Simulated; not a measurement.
# Capture of a hole: Se_Cl in Li₂ZnCl₄

Se on a Cl site (Se_Cl) in Li₂ZnCl₄ (Fd3̄m), in a supercell of 56 atoms. It takes up a hole and goes from charge −1 to 0, without light: the energy goes into the lattice (PBEsol curves).

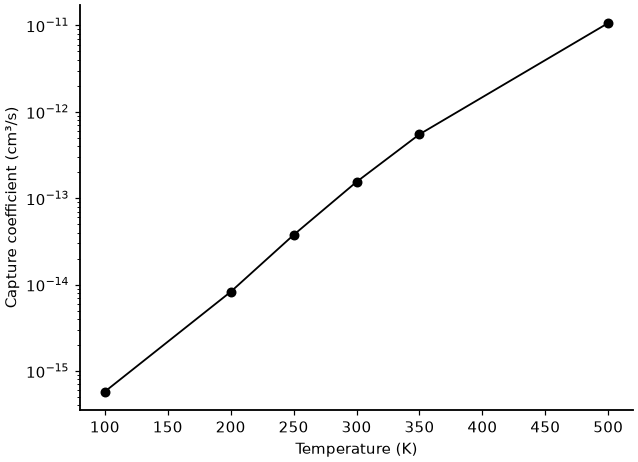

At 300 K the coefficient is 1.5 × 10⁻¹³ cm³/s. With 1 × 10¹⁶ such defects per cm³ a free hole would last about 0.00065 s if nothing else caught it; capture with light isn't counted. From 100 to 500 K it changes by a factor of 18000, upwards, as is usual for capture by vibrations. The rate allows for one effective coordinate of the defect and for a long-range polar vibration of the host, which can carry much of it. In PBEsol each capture sets 2.10 eV free, which goes into vibrations; as the gap is too small there, the true figure may well be larger. Such rates depend exponentially on the curves, so errors of a power of ten or more are common, and a semilocal functional misplaces the level. The host's structure is taken as given; whether Li₂ZnCl₄ has it at room conditions isn't tested.

Unless a measurement is named, the values are calculated.

Wall times in the study that this comes from, which may hold more runs than are used here, all on 4 threads of Intel Xeon 6975P-C (Granite Rapids), shared host:

| run | level | formula | atoms | charge | k-mesh | cutoff | runs | wall time |
| --- | --- | --- | --- | --- | --- | --- | --- | --- |
| relaxation of atoms | PBEsol | Li2ZnCl4 | 56 | 0 | 1×1×1 | 420 eV | 3 | 5.7 to 13 s each |
| relaxation of atoms | PBEsol | Li16Zn8SeCl31 | 56 | -1 | 1×1×1 | 420 eV | 1 | 22 s |
| relaxation of atoms | PBEsol, spin-polarised | Li16Zn8SeCl31 | 56 | 0 | 1×1×1 | 420 eV | 1 | 64 s |
| SCF, from a saved state | PBEsol | Li16Zn8SeCl31 | 56 | -1 | 1×1×1 | 420 eV | 6 | 3.6 to 8.8 s each |
| SCF, from a saved state | PBEsol, spin-polarised | Li16Zn8SeCl31 | 56 | 0 | 1×1×1 | 420 eV | 6 | 6.1 to 20 s each |
| SCF and fields at the nuclei, from a saved state | PBEsol, spin-polarised | Li16Zn8SeCl31 | 56 | 0 | 1×1×1 | 420 eV | 1 | 13 s |
| SCF | PBEsol | Li2ZnCl4 | 56 | 0 | 1×1×1 | 420 eV | 1 | 9 s |
| SCF and bands | PBEsol | Li2ZnCl4 | 14 | 0 | 5×5×5 | 420 eV | 2 | 8.9 to 11 s each |
| SCF | PBEsol, spin-polarised | Li16Zn8SeCl31 | 56 | 0 | 1×1×1 | 820 eV | 1 | 48 s |
| SCF, from a saved state | PBEsol, spin-polarised | Li16Zn8SeCl31 | 56 | 0 | 1×1×1 | 820 eV | 4 | 40 to 41 s each |
| SCF and states at listed k-points, from a saved state | PBEsol | Li2ZnCl4 | 14 | 0 | 5×5×5 | 420 eV | 1 | 3.2 s |
| DFPT phonons | PBEsol | Li2ZnCl4 | 14 | 0 | 4×4×4 | 420 eV | 1 | 1.9 min |
| capture-carriers (post-processing) | PBEsol | Li16Zn8SeCl31 | 56 | 0 | – | – | 1 | 0.62 s |

Each time is that of one step. Some steps read the files of earlier runs, which need not all be listed here.
